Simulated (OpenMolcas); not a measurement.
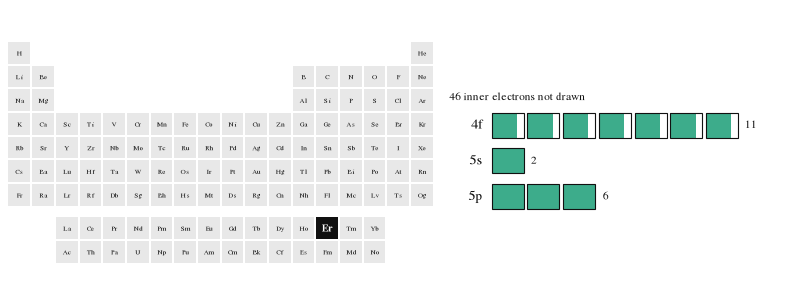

Left, the place of erbium in the periodic table; right, the outer shells of the leading configuration of the lowest level: a box for each of the 2l + 1 orbitals, shaded by the share of the shell that is filled, with the electron count at the right.

# Multiconfigurational calculation: Er³⁺ (part 1 of 2)

Er³⁺, among 6 point charges of −0.5 e at 3.03 Å, trigonal prism (D3h), axial distortion 0.98, whose field is part of the energies. Computed at this level: state-averaged CASSCF, active space 11 electrons in the shell 4f, basis ANO-RCC-VDZP, DKH2 scalar Hamiltonian, spin-orbit coupling by RASSI with atomic mean-field integrals (OpenMolcas).

Input:
```
&GATEWAY
Coord
1

Er 0.0 0.0 0.0
Basis=ANO-RCC-VDZP
Group=NoSym
NoMove
AngMom=0.0 0.0 0.0
AMFI
XField
6 Angstrom 0
2.255900 0.000000 2.022824 -0.500000
-1.127950 1.953666 2.022824 -0.500000
-1.127950 -1.953666 2.022824 -0.500000
2.255900 0.000000 -2.022824 -0.500000
-1.127950 1.953666 -2.022824 -0.500000
-1.127950 -1.953666 -2.022824 -0.500000
&SEWARD
&RASSCF
FileOrb=start.orb
Symmetry=1
Spin=4
nActEl=11 0 0
Inactive=27
Ras2=7
CIRoot=35 35 1
SDav=35
CIMx=300
Iter=120 100
PrWF=0.3
OrbListing=Nothing
MaxOrb=0
>>> COPY $Project.JobIph JOB001
&RASSCF
FileOrb=start.orb
Symmetry=1
Spin=2
nActEl=11 0 0
Inactive=27
Ras2=7
CIRoot=112 112 1
SDav=112
CIMx=300
Iter=120 100
PrWF=0.3
OrbListing=Nothing
MaxOrb=0
CIOnly
>>> COPY $Project.JobIph JOB002
&RASSI
NrOfJobIphs=2 30 73
1 2 3 4 5 6 7 8 9 10 11 12 13 14 15 16 17 18 19 20 21 22 23 24 25 26 27
28 29 30
1 2 3 4 5 6 7 8 9 10 11 12 13 14 15 16 17 18 19 20 21 22 23 24 25 26 27
28 29 30 31 32 33 34 35 36 37 38 39 40 41 42 43 44 45 46 47 48 49 50 51
52 53 54 55 56 57 58 59 60 61 62 63 64 65 66 67 68 69 70 71 72 73
IphNames
JOB001
JOB002
EJob
SpinOrbit
DIPRint=1.0
SOCoupling=1000.0
Subsets=2
Property=9
'ANGMOM' 1 'ANGMOM' 2 'ANGMOM' 3 'MLTPL  1' 1 'MLTPL  1' 2 'MLTPL  1' 3
'AMFI' 1 'AMFI' 2 'AMFI' 3
SOProperty=3
'ANGMOM' 1 'ANGMOM' 2 'ANGMOM' 3
```

The file start.orb holds starting orbitals from an earlier step. A driver script formed the levels outside the program, from RASSI's spin-orbit matrix and the active-space energies, averaged over the components of each term or state.

Hardware: 1 thread of Arm Neoverse V1, 24 GiB of memory available, shared host.

Command:
```bash
OMP_NUM_THREADS=1 MOLCAS_MEM=2252 MOLCAS_PROJECT=a pymolcas a.inp > a.log  # once for each step of the input, in one work folder
```

Log (extracts):
```
--- SEWARD ---
Basis set label: ER.ANO-RCC...7S6P4D2F1G.

      Electronic valence basis set:
      ------------------
      Associated Effective Charge  68.000000 au
      Associated Actual Charge     68.000000 au
      Nuclear Model: Point charge

      Shell  nPrim  nBasis  Cartesian Spherical Contaminant
         s      25       7        X
         p      22       6        X
         d      15       4                 X
         f      11       2                 X
         g       4       1                 X
                  Relativistic Douglas-Kroll-Hess integrals:
                    - DKH order of Hamiltonian: 2
                    - DKH order of Properties : 0
                  Atomic mean-field integrals
--- RASSCF ---
Wave function specifications:
      -----------------------------

      Number of closed shell electrons          54
      Number of electrons in active shells      11
      Max number of holes in RAS1 space          0
      Max nr of electrons in RAS3 space          0
      Number of inactive orbitals               27
      Number of active orbitals                  7
      Number of secondary orbitals              34
      Spin quantum number                      1.5
      State symmetry                             1
Orbital specifications:
      -----------------------

      Symmetry species                           1
                                                 a
      Frozen orbitals                            0
      Inactive orbitals                         27
      Active orbitals                            7
      RAS1 orbitals                              0
      RAS2 orbitals                              7
      RAS3 orbitals                              0
      Secondary orbitals                        34
      Deleted orbitals                           0
      Number of basis functions                 68
      Number of CSFs                            35
      Number of root(s) required                35
      Iter CI   SX   CI       RASSCF       Energy    max ROT     max BLB   max BLB  Level Ln srch  Step   QN
          iter iter root      energy       change     param      element    value   shift minimum  type update
 Nr of preliminary CI iterations:   1
      Total energies have been shifted. Add               -13000.00 au
        1   1    7    0   -74.28361837    0.00E+00  -6.55E-02   31  56 1  3.66E-01*  0.00   0.00    SX    NO
        2   1    8    0   -74.31648742   -3.29E-02* -7.27E-02   28  53 1 -3.64E-01*  0.00   0.00    SX    NO
        3   1    7    0   -74.29617787    2.03E-02* -7.33E-02   33  58 1  4.08E-01*  0.00   0.00    SX    NO
        4   1    8    0   -74.30266826   -6.49E-03*  7.52E-02   28  53 1 -3.80E-01*  0.01   0.00    SX    NO
        5   1    7    0   -74.28357355    1.91E-02*  4.08E-02   28  53 1  4.28E-01*  0.00   0.49    SX   YES
        6   1    6    0   -74.43514700   -1.52E-01*  2.52E-03   34  59 1 -2.37E-02*  0.00   0.94    QN   YES
        7   1    5    0   -74.43571790   -5.71E-04*  5.35E-04   34  59 1  5.32E-03*  0.00   0.85    QN   YES
        8   1    4    0   -74.43573987   -2.20E-05* -2.99E-05   34  59 1  1.55E-04*  0.00   1.02    QN   YES
        9   1    4    0   -74.43573993   -5.80E-08*  3.64E-06   26  41 1  2.13E-05   0.00   1.10    QN   YES
       10   1    3    0   -74.43573993   -6.48E-10  -7.43E-07   33  46 1 -9.82E-07   0.00   1.02    QN   YES
      Convergence after 10 iterations
       11   1    3    0   -74.43573993   -5.46E-12  -7.43E-07   29  44 1  3.88E-07   0.00   1.02    QN   YES
      Natural orbitals and occupation numbers for root  1
      sym 1:   1.721211   1.215238   1.837498   1.335382   1.837498   1.335382   1.717790
      Natural orbitals and occupation numbers for root  2
      sym 1:   1.616730   1.419049   1.964221   1.231902   1.588056   1.411944   1.768098
      Natural orbitals and occupation numbers for root  3
      sym 1:   1.771504   1.228496   1.415960   1.964968   1.426471   1.584040   1.608561
::    RASSCF root number  1 Total energy: -13074.51862124
::    RASSCF root number  2 Total energy: -13074.51860457
::    RASSCF root number  3 Total energy: -13074.51860457
::    RASSCF root number  4 Total energy: -13074.51855676
::    RASSCF root number  5 Total energy: -13074.51855676
::    RASSCF root number  6 Total energy: -13074.51848696
::    RASSCF root number  7 Total energy: -13074.51848185
::    RASSCF root number  8 Total energy: -13074.51839920
::    RASSCF root number  9 Total energy: -13074.51839920
::    RASSCF root number 10 Total energy: -13074.51831841
::    RASSCF root number 11 Total energy: -13074.51831841
::    RASSCF root number 12 Total energy: -13074.51826587
::    RASSCF root number 13 Total energy: -13074.51826587
::    RASSCF root number 14 Total energy: -13074.43600744
::    RASSCF root number 15 Total energy: -13074.43600468
::    RASSCF root number 16 Total energy: -13074.43574180
::    RASSCF root number 17 Total energy: -13074.43570589
::    RASSCF root number 18 Total energy: -13074.43570589
::    RASSCF root number 19 Total energy: -13074.43560265
::    RASSCF root number 20 Total energy: -13074.43560265
::    RASSCF root number 21 Total energy: -13074.43558111
::    RASSCF root number 22 Total energy: -13074.38853680
::    RASSCF root number 23 Total energy: -13074.38853358
::    RASSCF root number 24 Total energy: -13074.38850266
::    RASSCF root number 25 Total energy: -13074.38850266
::    RASSCF root number 26 Total energy: -13074.38844314
::    RASSCF root number 27 Total energy: -13074.38844314
::    RASSCF root number 28 Total energy: -13074.38844007
::    RASSCF root number 29 Total energy: -13074.38844007
::    RASSCF root number 30 Total energy: -13074.38841655
--- RASSCF ---
Wave function specifications:
      -----------------------------

      Number of closed shell electrons          54
      Number of electrons in active shells      11
      Max number of holes in RAS1 space          0
      Max nr of electrons in RAS3 space          0
      Number of inactive orbitals               27
      Number of active orbitals                  7
      Number of secondary orbitals              34
      Spin quantum number                      0.5
      State symmetry                             1
Orbital specifications:
      -----------------------

      Symmetry species                           1
                                                 a
      Frozen orbitals                            0
      Inactive orbitals                         27
      Active orbitals                            7
      RAS1 orbitals                              0
      RAS2 orbitals                              7
      RAS3 orbitals                              0
      Secondary orbitals                        34
      Deleted orbitals                           0
      Number of basis functions                 68
      Number of CSFs                           112
      Number of root(s) required               112
      Iter CI   SX   CI       RASSCF       Energy    max ROT     max BLB   max BLB  Level Ln srch  Step   QN
          iter iter root      energy       change     param      element    value   shift minimum  type update
 Nr of preliminary CI iterations:   1
        1   1    0    0-13074.31083437    0.00E+00   0.00E+00   28  53 1 -1.16E-02*  0.00   0.00    SX    NO
      Natural orbitals and occupation numbers for root  1
      sym 1:   1.608347   1.572435   1.545774   1.559714   1.545774   1.559791   1.608166
      Natural orbitals and occupation numbers for root  2
      sym 1:   1.608347   1.572435   1.545774   1.559791   1.545774   1.559714   1.608166
      Natural orbitals and occupation numbers for root  3
      sym 1:   1.581175   1.508272   1.590575   1.574466   1.590389   1.574466   1.580658
::    RASSCF root number  1 Total energy: -13074.43724654
::    RASSCF root number  2 Total energy: -13074.43724654
::    RASSCF root number  3 Total energy: -13074.43721576
::    RASSCF root number  4 Total energy: -13074.43721576
::    RASSCF root number  5 Total energy: -13074.43718486
::    RASSCF root number  6 Total energy: -13074.43718440
::    RASSCF root number  7 Total energy: -13074.43715851
::    RASSCF root number  8 Total energy: -13074.43715851
::    RASSCF root number  9 Total energy: -13074.43714129
::    RASSCF root number 10 Total energy: -13074.43714129
::    RASSCF root number 11 Total energy: -13074.43713529
::    RASSCF root number 12 Total energy: -13074.41044429
::    RASSCF root number 13 Total energy: -13074.41044429
::    RASSCF root number 14 Total energy: -13074.41028642
::    RASSCF root number 15 Total energy: -13074.41028622
::    RASSCF root number 16 Total energy: -13074.41015179
::    RASSCF root number 17 Total energy: -13074.41015179
::    RASSCF root number 18 Total energy: -13074.41006287
::    RASSCF root number 19 Total energy: -13074.41006287
::    RASSCF root number 20 Total energy: -13074.41003198
::    RASSCF root number 21 Total energy: -13074.39618877
::    RASSCF root number 22 Total energy: -13074.39616236
::    RASSCF root number 23 Total energy: -13074.39616236
::    RASSCF root number 24 Total energy: -13074.39608482
::    RASSCF root number 25 Total energy: -13074.39608482
::    RASSCF root number 26 Total energy: -13074.39596115
::    RASSCF root number 27 Total energy: -13074.39596113
::    RASSCF root number 28 Total energy: -13074.39579948
::    RASSCF root number 29 Total energy: -13074.39579948
::    RASSCF root number 30 Total energy: -13074.39561097
```

(Continued in part 2.) Outcome of the run: converged.

The OpenMolcas run behind this took 31 s of wall time on one thread of Arm Neoverse V1. The machine was shared with other jobs, which can slow a run.
